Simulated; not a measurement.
# BaC₂: zone-centre modes as displacements

BaC₂ in the tetragonal space group I4/mmm, a = 4.261 Å and c = 7.122 Å. Drawn is one of the zone-centre modes. The arrows give direction and relative size of each atom's displacement. Modes computed with LDA by linear response (a plane-wave cutoff of 1007 eV and 8 × 8 × 8 k-points).

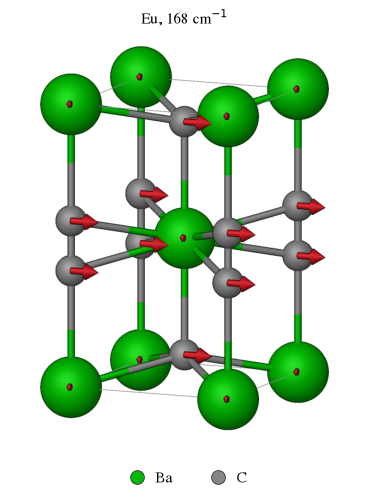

The Eu mode at 168 cm⁻¹ is twofold, so the motion can also point elsewhere; in it C has 85 % of the kinetic energy. It absorbs infrared light. The electric field that a polar vibration sets up near the zone centre splits off a longitudinal mode at a higher frequency, which isn't drawn here.

The structure is taken as given: this run doesn't tell whether it is the form that the compound takes at room conditions.

Measured cost: 1.8 min on 8 threads of Arm Neoverse V1, shared host (DFPT phonons and Raman tensors, LDA, BaC2, 3 atoms, k-mesh 8×8×8, cutoff 1006.8 eV).
